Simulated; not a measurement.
# GaLi− (doublet): wave-function methods side by side at distance Ga1–Li2 = 2.809 Å, aug-cc-pVDZ

How much of the correlation energy of GaLi− (doublet) does each wave-function method recover here?

Program: an electronic-structure code, Gaussian basis. Level of theory: aug-cc-pVDZ, core rule «outside noble gas», up to 15 orbitals frozen. These are calculated values, not measurements.

Plan: UHF; CCSD(T) on ROHF; CCSD(T) on UHF; BCCD(T) on ROHF; CISD; CCSDT(Q) on ROHF; CCSDT(Q) on UHF; CASSCF and MRCISD+Q, 3 electrons in 3 orbitals; CASSCF and NEVPT2, 3 electrons in 3 orbitals; Full CI.

30 further runs of the same task are left out: 12 for a known fault of the program, 14 that didn't finish, 4 set aside as unsound or not needed.

### 1 What is computed

The geometry derives from a PBE0/def2-TZVPD stationary point (not a proven minimum). One bond is set to the value named and the two fragments are kept rigid. No spin-orbit coupling is included. The filled d shell of Ga may be among the frozen orbitals whatever the setting's name suggests; the logs give the count.

2 atoms, charge -1, spin multiplicity 2.

Atoms are counted from 1 here; the program's logs count them from 0.

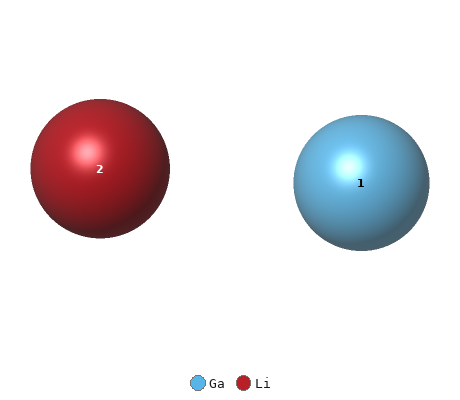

The structure; gallium blue, lithium red; atoms are numbered from 1 in the order of the file.

In the tables R marks a restricted open-shell determinant and U an unrestricted one; 'pair' is the active space of 3 electrons in 3 orbitals; energies count from the table's Hartree-Fock row.

### 2 UHF

The input, in.yaml:

```yaml
crystal:
  periodic: [false, false, false]
  atoms:
    - {symbol: Ga, position_ang: [0.000000, 0.000000, 0.000000]}
    - {symbol: Li, position_ang: [0.000000, 0.000000, 2.808800]}
basis:
  gaussian: {orbitals: aug-cc-pVDZ}
total_charge: -1
magnetization: {spin_polarized: true, initial_magnetization: 1}
hamiltonian: {xc: hf}
output: {orbitals: {seedname: orbitals}}
```

Started as:

```sh
dft run in.yaml --threads 1 --pin off --events-out ev --progress --plain --max-ram 2393MiB
```

Output:

```text
Functional definition: HF
  name "HF"
  cite "Fock, Z. Phys. 61, 126 (1930) doi:10.1007/BF01340294"
  parent pbe
  exchange = exact_x
  correlation = 0
609 factors; integrals over basis functions are off by at most 4.9e-4 eV
mean field evaluation 1: about -52530.1521 eV, gradient 9.4e0 eV
mean field evaluation 2: about -52530.1463 eV, gradient 9.4e0 eV
mean field evaluation 4: about -52534.6716 eV, gradient 4.6e0 eV
mean field evaluation 8: about -52535.1484 eV, gradient 3.5e-1 eV
mean field evaluation 16: about -52535.8520 eV, gradient 1.7e-3 eV
mean field evaluation 32: about -52535.8520 eV, gradient 5.7e-6 eV
mean field evaluation 64: about -52530.1521 eV, gradient 9.4e0 eV
mean field evaluation 96: about -52535.2965 eV, gradient 1.0e0 eV
mean field evaluation 128: about -52535.7438 eV, gradient 6.5e-1 eV
mean field evaluation 160: about -52534.5130 eV, gradient 3.5e0 eV
mean field evaluation 192: about -52535.0644 eV, gradient 2.6e-1 eV
mean field evaluation 224: about -52534.4198 eV, gradient 2.8e-1 eV
mean field evaluation 256: about -52534.1496 eV, gradient 2.0e0 eV
mean field evaluation 288: about -52535.3240 eV, gradient 4.4e-1 eV
mean field evaluation 320: about -52535.1358 eV, gradient 4.0e-5 eV
mean field evaluation 352: about -52534.5565 eV, gradient 1.5e0 eV
mean field evaluation 384: about -52533.7769 eV, gradient 4.7e-1 eV
mean field evaluation 416: about -52535.3877 eV, gradient 3.2e0 eV
mean field evaluation 448: about -52535.8520 eV, gradient 1.9e-5 eV
mean field -52535.85200056 eV, -1930.6569509410 hartree, gradient 1.9e-5 eV, S^2 1.664153; 22 other end points of the search recorded, 0 dependent functions left out
reference -52535.85200056 eV, -1930.6569509410 hartree; 18, 17 occupied and 41, 42 virtual orbitals, 609 factors
Total energy: -52535.85200056 eV, -1930.6569509410 hartree
```

It took 9 s on 1 thread of Arm Neoverse V2, shared host.

From the report: ⟨S²⟩ of the determinant 1.664 (pure doublet: 0.75). The determinant is far from a pure spin state, so its energy mixes those of several spin states (harmless only where they are near-degenerate, as at dissociation).

### 3 CCSD(T) on ROHF

The input, in.yaml:

```yaml
crystal:
  periodic: [false, false, false]
  atoms:
    - {symbol: Ga, position_ang: [0.000000, 0.000000, 0.000000]}
    - {symbol: Li, position_ang: [0.000000, 0.000000, 2.808800]}
basis:
  gaussian: {orbitals: aug-cc-pVDZ}
total_charge: -1
magnetization: {spin_polarized: false, initial_magnetization: 1}
correlation: {method: ccsd_t, electrons: outside_noble_gas}
output: {forces: true}
```

The command is unchanged.

Output, cut to the lines that bear on the results:

```text
Functional definition: HF
  name "HF"
  cite "Fock, Z. Phys. 61, 126 (1930) doi:10.1007/BF01340294"
  parent pbe
[...]
609 factors; integrals over basis functions are off by at most 4.9e-4 eV
[...]
mean field -52535.12056872 eV, -1930.6300713167 hartree, gradient 3.1e-6 eV, S^2 0.750000; 26 other end points of the search recorded, 0 dependent functions left out
[...]
determinant -52535.12056872 eV, -1930.6300713167 hartree, with singles and doubles -52537.21359575 eV, -1930.7069886413 hartree
determinant -52535.07306192 eV, -1930.6283254741 hartree, with singles and doubles -52537.57576957 eV, -1930.7202982840 hartree
determinant -52534.60237335 eV, -1930.6110279882 hartree, with singles and doubles -52536.69463542 eV, -1930.6879172009 hartree
determinant -52534.46392918 eV, -1930.6059402589 hartree, with singles and doubles -52536.89843720 eV, -1930.6954067783 hartree
[...]
determinant -52535.07306192 eV, -1930.6283254741 hartree, with singles and doubles -52537.55987320 eV, -1930.7197141031 hartree
unrestricted determinant -52535.85200056 eV, -1930.6569509410 hartree, S^2 1.6642
15 core orbitals not correlated: weight in the atoms' cores, before any rotation towards them, 1.000 or more for the frozen orbitals, at most 0.000 for the correlated occupied ones
reference -52535.07306192 eV, -1930.6283254741 hartree; 3, 2 occupied and 41, 42 virtual orbitals, 609 factors
second order -1.80253565 eV of doubles, -0.03829234 eV of singles
cycle   1  -2.48681193 eV  change   -6.5e-7 eV  update   4.3e-5
[...]
cycle  13  -2.48681113 eV  change    5.7e-9 eV  update   1.2e-7
perturbative correction -0.14675916 eV, -0.0053932998 hartree
[...]
Total energy: -52537.70663222 eV, -1930.7251073974 hartree
Atom 0 at     0.000000     0.000000     0.000000 Å, force    -0.000000    -0.000000    -0.101928 eV/Å
Atom 1 at     0.000000     0.000000     2.808800 Å, force     0.000000     0.000000     0.101928 eV/Å
Dipole moment:     0.000000    -0.000000    -1.380048 e Å
```

Wall time 46 s (1 thread of Arm Neoverse V2, shared host).

From the report: correlation -2.6336 eV; T1 0.077; largest double amplitude 0.14.

### 4 CCSD(T) on UHF

in.yaml, as its differences from that of step 3:

```diff
@@ -8,3 +8,3 @@
 total_charge: -1
-magnetization: {spin_polarized: false, initial_magnetization: 1}
+magnetization: {spin_polarized: true, initial_magnetization: 1}
 correlation: {method: ccsd_t, electrons: outside_noble_gas}
```

Launched as before.

Output, cut to the lines that bear on the results:

```text
Functional definition: HF
  name "HF"
  cite "Fock, Z. Phys. 61, 126 (1930) doi:10.1007/BF01340294"
  parent pbe
[...]
609 factors; integrals over basis functions are off by at most 4.9e-4 eV
[...]
mean field -52535.85200056 eV, -1930.6569509410 hartree, gradient 2.4e-6 eV, S^2 1.664153; 47 other end points of the search recorded, 0 dependent functions left out
determinant -52535.85200056 eV, -1930.6569509410 hartree, with singles and doubles -52537.57492603 eV, -1930.7202672842 hartree
determinant -52535.66524706 eV, -1930.6500878764 hartree, with singles and doubles -52537.40673751 eV, -1930.7140864700 hartree
determinant -52535.66187128 eV, -1930.6499638191 hartree, with singles and doubles -52537.43102748 eV, -1930.7149791101 hartree
determinant -52535.47964343 eV, -1930.6432670691 hartree, with singles and doubles -52537.07826508 eV, -1930.7020153311 hartree
[...]
determinant -52535.13583858 eV, -1930.6306324737 hartree, with singles and doubles -52537.56151915 eV, -1930.7197745906 hartree
15 core orbitals not correlated: weight in the atoms' cores, before any rotation towards them, 1.000 or more for the frozen orbitals, at most 0.000 for the correlated occupied ones
reference -52535.85200056 eV, -1930.6569509410 hartree; 3, 2 occupied and 41, 42 virtual orbitals, 609 factors
second order -1.18537286 eV of doubles, -0.00000000 eV of singles
cycle   1  -1.74011654 eV  change    1.8e-6 eV  update   5.9e-6
[...]
cycle  10  -1.74010059 eV  change   -1.4e-7 eV  update   1.6e-7
perturbative correction -0.08228601 eV, -0.0030239550 hartree
[...]
Total energy: -52537.67438716 eV, -1930.7239224133 hartree
Atom 0 at     0.000000     0.000000     0.000000 Å, force     0.000000    -0.000000    -0.102962 eV/Å
Atom 1 at     0.000000     0.000000     2.808800 Å, force     0.000000     0.000000     0.102962 eV/Å
Dipole moment:    -0.000000     0.000000    -1.411587 e Å
```

It took 46 s on 1 thread of Arm Neoverse V2, shared host.

From the report: ⟨S²⟩ of the determinant 1.664 (pure doublet: 0.75); correlation -1.8224 eV; T1 0.081; largest double amplitude 0.08. The determinant is far from a pure spin state, so its energy mixes those of several spin states (harmless only where they are near-degenerate, as at dissociation).

### 5 BCCD(T) on ROHF

The input, in.yaml:

```yaml
crystal:
  periodic: [false, false, false]
  atoms:
    - {symbol: Ga, position_ang: [0.000000, 0.000000, 0.000000]}
    - {symbol: Li, position_ang: [0.000000, 0.000000, 2.808800]}
basis:
  gaussian: {orbitals: aug-cc-pVDZ}
total_charge: -1
magnetization: {spin_polarized: false, initial_magnetization: 1}
correlation: {method: bccd_t, electrons: outside_noble_gas}
```

The command is unchanged.

Output, cut to the lines that bear on the results:

```text
Functional definition: HF
  name "HF"
  cite "Fock, Z. Phys. 61, 126 (1930) doi:10.1007/BF01340294"
  parent pbe
[...]
609 factors; integrals over basis functions are off by at most 4.9e-4 eV
[...]
mean field -52535.12056872 eV, -1930.6300713167 hartree, gradient 3.1e-6 eV, S^2 0.750000; 26 other end points of the search recorded, 0 dependent functions left out
[...]
determinant -52535.12056872 eV, -1930.6300713167 hartree, with singles and doubles -52537.21359575 eV, -1930.7069886413 hartree
determinant -52535.07306192 eV, -1930.6283254741 hartree, with singles and doubles -52537.57576957 eV, -1930.7202982840 hartree
determinant -52534.60237335 eV, -1930.6110279882 hartree, with singles and doubles -52536.69463542 eV, -1930.6879172009 hartree
determinant -52534.46392918 eV, -1930.6059402589 hartree, with singles and doubles -52536.89843720 eV, -1930.6954067783 hartree
[...]
determinant -52534.46392918 eV, -1930.6059402589 hartree, with singles and doubles -52536.88476248 eV, -1930.6949042416 hartree
determinant -52535.12056872 eV, -1930.6300713167 hartree, with singles and doubles -52537.20088588 eV, -1930.7065215624 hartree
determinant -52535.07306192 eV, -1930.6283254741 hartree, with singles and doubles -52537.55987320 eV, -1930.7197141031 hartree
unrestricted determinant -52535.85200056 eV, -1930.6569509410 hartree, S^2 1.6642
15 core orbitals not correlated: weight in the atoms' cores, before any rotation towards them, 1.000 or more for the frozen orbitals, at most 0.000 for the correlated occupied ones
reference -52535.07306192 eV, -1930.6283254741 hartree; 3, 2 occupied and 41, 42 virtual orbitals, 609 factors
second order -1.80253565 eV of doubles, -0.03829234 eV of singles
cycle   1  -2.50005608 eV  change   -1.3e-2 eV  update   2.4e-2
[...]
cycle  21  -2.51261680 eV  change    1.2e-6 eV  update   3.4e-6
perturbative correction -0.10311939 eV, -0.0037895677 hartree
Total energy: -52537.68879811 eV, -1930.7244520061 hartree
```

Wall time 43 s (1 thread of Arm Neoverse V2, shared host).

From the report: correlation -2.6157 eV; largest double amplitude 0.10.

### 6 CISD

in.yaml, as its differences from that of step 5:

```diff
@@ -9,2 +9,2 @@
 magnetization: {spin_polarized: false, initial_magnetization: 1}
-correlation: {method: bccd_t, electrons: outside_noble_gas}
+correlation: {active_space: {ras: {orbitals: [2, 1, 41], electrons: 5, max_holes: 2, max_particles: 2}, fixed_orbitals: true}}
```

Launched as before.

Output, cut to the lines that bear on the results:

```text
Functional definition: HF
  name "HF"
  cite "Fock, Z. Phys. 61, 126 (1930) doi:10.1007/BF01340294"
  parent pbe
[...]
609 factors; integrals over basis functions are off by at most 4.9e-4 eV
[...]
mean field -52535.12056872 eV, -1930.6300713167 hartree, gradient 3.1e-6 eV, S^2 0.750000; 20 other end points of the search recorded, 0 dependent functions left out
reference -52535.12056872 eV, -1930.6300713167 hartree; 18, 17 occupied and 41, 42 virtual orbitals, 609 factors
state -52537.09494433 eV, -1930.7026282820 hartree
Total energy: -52537.09494433 eV, -1930.7026282820 hartree
```

Wall time 10 s (1 thread of Arm Neoverse V2, shared host).

From the report: 5,598 determinants.

### 7 CCSDT(Q) on ROHF

in.yaml, as its differences from that of step 6:

```diff
@@ -9,2 +9,2 @@
 magnetization: {spin_polarized: false, initial_magnetization: 1}
-correlation: {active_space: {ras: {orbitals: [2, 1, 41], electrons: 5, max_holes: 2, max_particles: 2}, fixed_orbitals: true}}
+correlation: {method: ccsdt_q, electrons: outside_noble_gas}
```

The command is unchanged.

Output, cut to the lines that bear on the results:

```text
Functional definition: HF
  name "HF"
  cite "Fock, Z. Phys. 61, 126 (1930) doi:10.1007/BF01340294"
  parent pbe
[...]
1009 factors; integrals over basis functions are off by at most 1.2e-7 eV
[...]
mean field -52535.12056983 eV, -1930.6300713576 hartree, gradient 4.3e-6 eV, S^2 0.750000; 27 other end points of the search recorded, 0 dependent functions left out
[...]
determinant -52535.12056983 eV, -1930.6300713576 hartree, with singles and doubles -52537.21334063 eV, -1930.7069792658 hartree
determinant -52535.07306313 eV, -1930.6283255186 hartree, with singles and doubles -52537.57560520 eV, -1930.7202922434 hartree
determinant -52534.60237455 eV, -1930.6110280324 hartree, with singles and doubles -52536.69383087 eV, -1930.6878876346 hartree
determinant -52534.46393209 eV, -1930.6059403656 hartree, with singles and doubles -52536.89694376 eV, -1930.6953518952 hartree
[...]
determinant -52534.46393209 eV, -1930.6059403656 hartree, with singles and doubles -52536.88476678 eV, -1930.6949043996 hartree
determinant -52535.12056983 eV, -1930.6300713576 hartree, with singles and doubles -52537.20088715 eV, -1930.7065216090 hartree
determinant -52535.07306313 eV, -1930.6283255186 hartree, with singles and doubles -52537.55987741 eV, -1930.7197142579 hartree
unrestricted determinant -52535.85200378 eV, -1930.6569510595 hartree, S^2 1.6642
15 core orbitals not correlated: weight in the atoms' cores, before any rotation towards them, 1.000 or more for the frozen orbitals, at most 0.000 for the correlated occupied ones
reference -52535.07306313 eV, -1930.6283255186 hartree; 3, 2 occupied and 41, 42 virtual orbitals, 1009 factors
second order -1.80254500 eV of doubles, -0.03829232 eV of singles
cycle   1  -2.21887021 eV  change   -3.8e-1 eV  update   1.1e-1
[...]
cycle  38  -2.67488675 eV  change   -9.9e-8 eV  update   3.5e-7
perturbative correction -0.01327252 eV, -0.0004877561 hartree
Total energy: -52537.76122240 eV, -1930.7271135497 hartree
```

Wall time 83 s (1 thread of Arm Neoverse V2, shared host); peak memory 0.28 GiB.

From the report: correlation -2.6882 eV; T1 0.059; largest double amplitude 0.17.

### 8 CCSDT(Q) on UHF

in.yaml, as its differences from that of step 7:

```diff
@@ -8,3 +8,3 @@
 total_charge: -1
-magnetization: {spin_polarized: false, initial_magnetization: 1}
+magnetization: {spin_polarized: true, initial_magnetization: 1}
 correlation: {method: ccsdt_q, electrons: outside_noble_gas}
```

Same command.

Output, cut to the lines that bear on the results:

```text
Functional definition: HF
  name "HF"
  cite "Fock, Z. Phys. 61, 126 (1930) doi:10.1007/BF01340294"
  parent pbe
[...]
1009 factors; integrals over basis functions are off by at most 1.2e-7 eV
[...]
mean field -52535.85200378 eV, -1930.6569510595 hartree, gradient 6.8e-6 eV, S^2 1.664154; 49 other end points of the search recorded, 0 dependent functions left out
determinant -52535.85200378 eV, -1930.6569510595 hartree, with singles and doubles -52537.57632303 eV, -1930.7203186230 hartree
determinant -52535.66525038 eV, -1930.6500879985 hartree, with singles and doubles -52537.40614348 eV, -1930.7140646402 hartree
determinant -52535.66187463 eV, -1930.6499639419 hartree, with singles and doubles -52537.43060353 eV, -1930.7149635304 hartree
determinant -52535.27232503 eV, -1930.6356482582 hartree, with singles and doubles -52537.06737767 eV, -1930.7016152260 hartree
[...]
determinant -52535.13653781 eV, -1930.6306581699 hartree, with singles and doubles -52537.55954249 eV, -1930.7197019496 hartree
determinant -52535.13583981 eV, -1930.6306325188 hartree, with singles and doubles -52537.54952007 eV, -1930.7193336325 hartree
determinant -52535.13583981 eV, -1930.6306325188 hartree, with singles and doubles -52537.56152309 eV, -1930.7197747353 hartree
15 core orbitals not correlated: weight in the atoms' cores, before any rotation towards them, 1.000 or more for the frozen orbitals, at most 0.000 for the correlated occupied ones
reference -52535.85200378 eV, -1930.6569510595 hartree; 3, 2 occupied and 41, 42 virtual orbitals, 1009 factors
second order -1.18537472 eV of doubles, -0.00000000 eV of singles
cycle   1  -1.50210988 eV  change   -3.2e-1 eV  update   7.7e-2
[...]
cycle  54  -1.89688486 eV  change   -2.0e-7 eV  update   1.5e-7
perturbative correction -0.01219873 eV, -0.0004482951 hartree
Total energy: -52537.76108737 eV, -1930.7271085875 hartree
```

Run time: 86 s. Hardware: 1 thread of Arm Neoverse V2, shared host; peak memory 0.26 GiB.

From the report: ⟨S²⟩ of the determinant 1.664 (pure doublet: 0.75); correlation -1.9091 eV; T1 0.137; largest double amplitude 0.22. The determinant is far from a pure spin state, so its energy mixes those of several spin states (harmless only where they are near-degenerate, as at dissociation).

[end of part 1 of 2]
